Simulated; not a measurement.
## Electronic structure of Li5NbO5 in real space

Input

```
crystal:
  lattice:
    - [4.6686210167, -1.9522425141, 0.0017047486]
    - [4.6686210167, 1.9522425141, 0.0017047486]
    - [-1.8019961511, 0.0, 5.3078795605]
  atoms:
    - { symbol: Li, position: [0.7109411516, 0.7109411516, 0.3440026628] }
    - { symbol: Li, position: [0.6906897028, 0.6906897028, 0.8611561737] }
    - { symbol: Li, position: [0.0, 0.0, 0.5] }
    - { symbol: Li, position: [0.3093102972, 0.3093102972, 0.1388438263] }
    - { symbol: Li, position: [0.2890588484, 0.2890588484, 0.6559973372] }
    - { symbol: Nb, position: [0.0, 0.0, 0.0] }
    - { symbol: O, position: [0.8518447009, 0.8518447009, 0.1741806758] }
    - { symbol: O, position: [0.8410908504, 0.8410908504, 0.6794328431] }
    - { symbol: O, position: [0.5, 0.5, 0.0] }
    - { symbol: O, position: [0.1589091496, 0.1589091496, 0.3205671569] }
    - { symbol: O, position: [0.1481552991, 0.1481552991, 0.8258193242] }
basis:
  ecutwfc: 520.0
kpoints:
  mp_grid: { grid: [6, 6, 4] }
hamiltonian:
  xc: lda
  pseudopotentials: { kind: paw, paw: { folder: soft_1 } }
scf:
  occupations: { method: gaussian, width: 0.05 }
output:
  forces: true
  stress: true
  eigenvalues: true
  write_density: true
  write_potential: true
  elf: true
  volumetric_format: npy
```

Run with:

```sh
dft run input.yaml --threads 4 --pin off --max-ram 8192MiB --backend cpu --events-out ev --progress --plain --runs-dir out
```

Below, planes, directions and counts refer to the conventional cell (a = 9.34 Å, b = 3.90 Å, c = 5.61 Å, α = 90.00°, β = 108.73°, γ = 90.00°).

Space group C2/m; a structure from a database of computed crystals, not necessarily the ambient phase; changed on purpose from its base cell (shift of O7 along its free direction, its symmetry partners moved alike: +0.000 A in the relaxed cell; volume per atom at fixed shape 8.7970); not relaxed (largest force 0.7 eV/Å); computed pressure about 9 GPa in this cell; PAW files of the earlier set (soft_1).

Computed with an electronic-structure code, DFT LDA, scalar-relativistic, plane waves, PAW.

In a PAW calculation such maps are meaningful between the atoms, not at the nuclei.

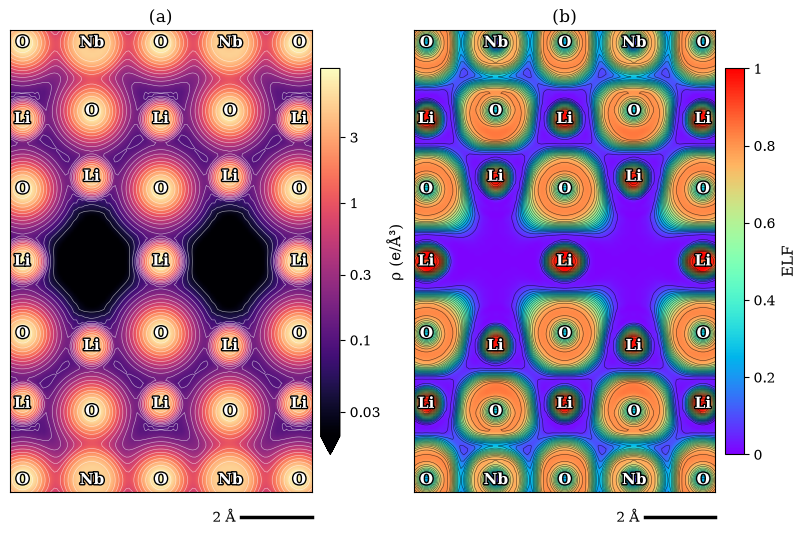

Figure 1. (a) valence electron density; (b) ELF on the (101) plane of the conventional cell.

Question: Describe what can be read from this map.

Answer: Atoms in the plane: Li, Nb and O. Li–O (1.86 Å): ρ is about 0.47 e/Å³ halfway; the ELF peaks at about 0.85 in the valence shell of O, 0.6 Å from its nucleus, and falls to about 0.05 next to Li; a closed-shell, largely ionic contact. Nb–O (1.95 Å): ρ at the midpoint is about 0.96 e/Å³; the ELF peaks at about 0.80 in the valence shell of O, 0.6 Å from its nucleus, and drops to about 0.25 between the two atoms (no shared electron pair shows on this line). Li–O (1.98 Å): ρ is about 0.36 e/Å³ halfway; the ELF peaks at about 0.80 in the valence shell of O, 0.6 Å from its nucleus, and falls to about 0 next to Li (an ionic contact with no shared pair). Li–O (2.04 Å): ρ at the midpoint is about 0.31 e/Å³; the ELF peaks at about 0.80 in the valence shell of O, 0.6 Å from its nucleus, and falls to about 0 next to Li (a closed-shell, largely ionic contact). Between the atoms the lowest density in this plane is 0.007 e/Å³. The features right at Li and Nb lie inside the PAW spheres, where the map follows smoothed inner orbitals and isn't to be read closely.

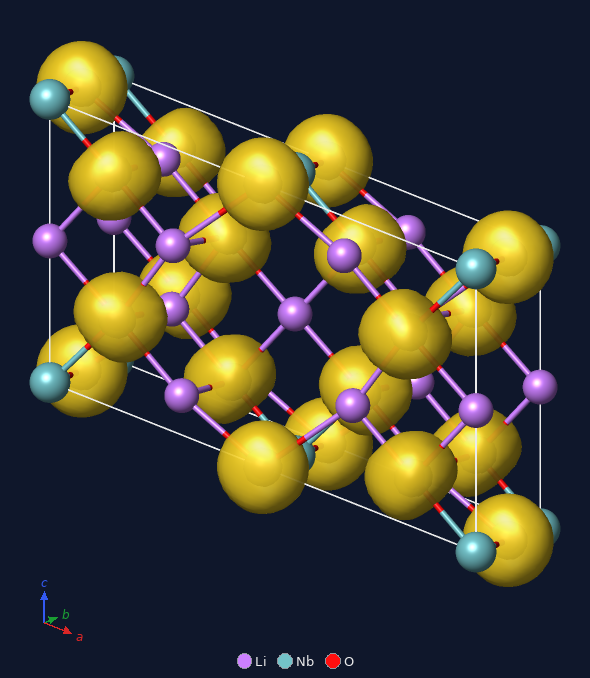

Figure 2. Isosurface of the ELF at 0.7 (yellow), seen slightly off an axis. Only the valence region is drawn (cores and ρ < 0.01 e/Å³ removed). Sticks mark near contacts.

Question: Where are the electrons localised?

Answer: The ELF exceeds this value in ten regions wrapped around O (the valence shell of each), counted in one cell of 22 atoms. Regions shared between cells count once. Along the contacts the grid gives the following. Nb–O (1.93 Å): the ELF peaks at about 0.80 in the valence shell of O, 0.6 Å from its nucleus, and drops to about 0.25 between the two atoms (no shared electron pair shows on this line).

Question: Metal or insulator at this level of theory?

Answer: It is gapped, with a Kohn–Sham gap of 3.4 eV on the k-point mesh, an upper bound to the gap of this method.

Run time: the LDA single point behind this (11 atoms in its input) took 9.3 s of wall time on 4 threads of Arm Neoverse N1, with a peak memory of 0.56 GiB. The host was shared with other jobs. The program was a development build.
